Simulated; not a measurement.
# Energy of TiAl along an even scaling of the cell

System: TiAl (P4/mmm, 2 atoms in the cell).
Method: Kohn-Sham DFT of a periodic cell, PBE, all-electron LAPW, scalar-relativistic, no spin polarisation.

The 7 runs differ only in the geometry, by an even scaling of the cell at fixed fractional positions. The structure derives from an entry of the Crystallography Open Database.

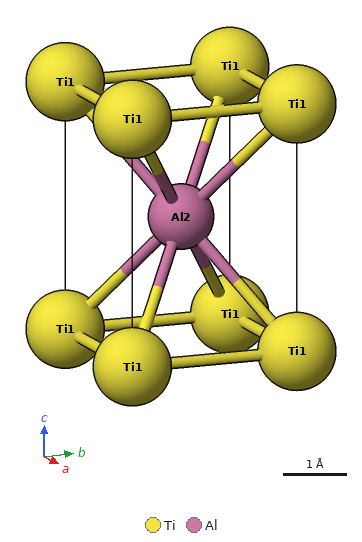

Figure 1. The structure of run 4 (ball-and-stick view of the cell of the calculation, seen slightly off an axis; atoms are numbered from 1 in the order of the input).

## Input of run 4
```yaml
crystal:
  lattice:
    - [2.8373, 0.0, 0.0]
    - [0.0, 2.8373, 0.0]
    - [0.0, 0.0, 4.0591]
  atoms:
    - { symbol: Ti, position: [0.0, 0.0, 0.0] }
    - { symbol: Al, position: [0.5, 0.5, 0.5] }
kpoints:
  mp_grid: { grid: [9, 9, 7] }
scf:
  occupations: { method: fermi_dirac, width: 0.05 }
hamiltonian:
  xc: pbe
  pseudopotentials: { kind: all_electron, lapw: { basis_error: 0.0005 } }
output:
  forces: true
  stress: true
  eigenvalues: true
```

Command:
```bash
dft run input.yaml --threads 1 --pin off --max-ram 3072MiB --backend cpu --events-out ev --progress --plain --runs-dir out
```

Run 5 differs from it as follows:
```diff
-    - [2.8373, 0.0, 0.0]
-    - [0.0, 2.8373, 0.0]
-    - [0.0, 0.0, 4.0591]
+    - [2.8560906138, 0.0, 0.0]
+    - [0.0, 2.8560906138, 0.0]
+    - [0.0, 0.0, 4.0859822404]
```

## Results, with one run withheld

```csv
run,volume per atom (Å³),"free energy per atom, from the lowest run given (meV)",pressure (GPa)
1,15.358,18.31,7.06
2,15.685,6.86,4.22
3,16.012,0.93,1.64
4,16.338,0.00,−0.69
5,16.665,?,?
6,16.992,11.30,−4.72
7,17.319,22.71,−6.45
```

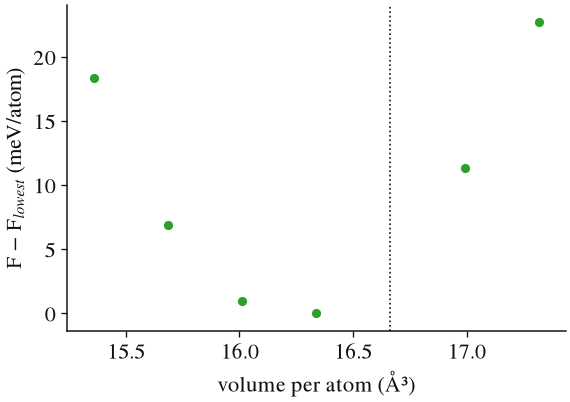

Figure 2. Free energy per atom of the runs given; the dotted line marks run 5.

Estimate the energy of run 5 from the others.

A cubic polynomial in V^(−2/3) (the Birch–Murnaghan form), fitted to the 6 runs given, misses them by under 0.01 meV per atom. With x = V^(−2/3) − 0.15581 Å⁻², it reads F = −0.2016 − 145.31 x + 5.3237e+05 x² − 1.1373e+05 x³ (meV per atom). At run 5 it gives 3.60 meV per atom, and the run itself gives 3.60. The slope of the fit gives a pressure −dF/dV of −2.80 GPa there, and the run prints −2.80 GPa. The fit has its minimum at 16.238 Å³ per atom, where V d²F/dV² gives 114 GPa. Cell shape and fractional positions are held, so this is the stiffness under even scaling; the relaxed bulk modulus wasn't computed.

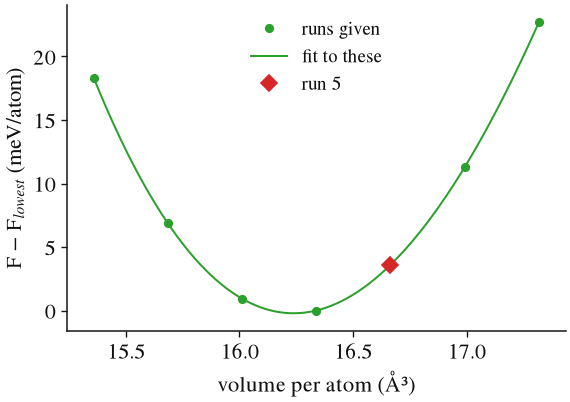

Figure 3. The fit and the withheld run.

## Output, shortened to warnings, some set-up lines, iterations and results (run 5)
```
Basis set: ecut = 244.28413803775956 eV, 295 PW (Γ), exchange–correlation at level 2
Symmetry: 16 space group operations
k-points: 60 of 567
Initial density: superposition of atomic densities (chi_scale 0.1, normalization cell, long waves kept (reshape's long-wave potential 0.00 eV rms))
[...]
SCF iter   1: F=—  HF=-29841.832857 eV  |F-HF|=—  |Δ(HF+E_count)|=         —  Δρ=2.01e-2  dr2=1.72e-1  ethr=7.49e-4  ⟨swp⟩=2.7  Hψ=6788  notcnv=0
SCF iter   2: F=—  HF=-29841.728075 eV  |F-HF|=—  |Δ(HF+E_count)|=   1.05e-1  Δρ=1.45e-2  dr2=2.06e-1  ethr=7.49e-4  ⟨swp⟩=2.4  Hψ=3042  notcnv=0
SCF iter   3: F=—  HF=-29841.719497 eV  |F-HF|=—  |Δ(HF+E_count)|=   8.58e-3  Δρ=1.36e-2  dr2=1.58e-1  ethr=7.49e-4  ⟨swp⟩=3.0  Hψ=3287  notcnv=0
SCF iter   4: F=—  HF=-29841.662503 eV  |F-HF|=—  |Δ(HF+E_count)|=   5.70e-2  Δρ=2.94e-3  dr2=2.82e-3  ethr=1.22e-5  ⟨swp⟩=2.0  Hψ=4922  notcnv=0
SCF iter   5: F=—  HF=-29841.662596 eV  |F-HF|=—  |Δ(HF+E_count)|=         —  Δρ=3.03e-4  dr2=8.22e-5  ethr=1.22e-5  ⟨swp⟩=2.0  Hψ=2756  notcnv=0
SCF iter   6: F=—  HF=-29841.662542 eV  |F-HF|=—  |Δ(HF+E_count)|=   5.43e-5  Δρ=5.34e-5  dr2=9.81e-7  ethr=3.57e-7  ⟨swp⟩=2.9  Hψ=2841  notcnv=0
SCF iter   7: F=-29841.662543 eV  HF=-29841.662543 eV  |F-HF|=1.84e-8  |Δ(HF+E_count)|=   6.72e-7  Δρ=7.80e-6  dr2=1.40e-8  ethr=4.27e-9  ⟨swp⟩=2.6  Hψ=2817  notcnv=0
SCF 1 converged in 7 iterations: F = -29841.662543 eV  dr2 = 1.40e-8
SCF converged after 7 iterations
Free energy (F): -29841.662543 eV
Harris-Foulkes:  -29841.662543 eV  (|F-HF|=1.84e-8)
Internal energy: -29841.645775 eV  (E = F + TS)
E sigma→0 (E₀):  -29841.654159 eV
Entropy (-TS):   -0.016768 eV (-8.384 meV/atom)
Fermi energy:    11.776949 eV
--- Per-component energies (eV) ---
  E_band       = -647.697862
  E_kinetic    = 30077.642442
  E_xc         = -1655.751520
  E_electrostatic = -58263.536697  (all electrons and nuclei)
  E_smearing   = -0.016768  (= −TS)
  E_closure    = 0.000000  (closes the sum)
  E_atoms      = -29830.403974  (free atoms, spherical and without spin; not in F)
  Σ components = -29841.662543   (vs F -29841.662543, Δ=0.00e0)
  Basis errors (estimates in eV, not in F): energy 4.9e-5 per atom: plane waves 2.5e-5 (1.3e-5 summed), levels above the bands 7.6e-40, relativity 3.0e-9, radial functions 2.4e-5, core shells 3.5e-8; eigenvalues (radial functions only) 7.4e-7; not estimated: angular momenta, meshes, grids; target …
--- Forces (eV/Å), atoms counted from 1 ---
  atom   1  Ti    -0.00000000     0.00000000     0.00000000
  atom   2  Al     0.00000000     0.00000000     0.00000000
  max |Σ_I F_I| component: 6.41e-31 eV/Å
--- Stress (GPa, compression-positive) ---
       -3.117459       0.000000       0.000000
        0.000000      -3.117459       0.000000
        0.000000       0.000000      -2.177049
  P = ⅓ Tr σ = -2.8040 GPa (-28.040 kbar)
```

Time and hardware: 7 timed runs behind this (PBE single point; inputs of 2 atoms) took 12 to 15 s of wall time each (median 13 s), on one thread of AMD EPYC 7R43 (Zen 3). The hosts were shared, and the program was a development build.
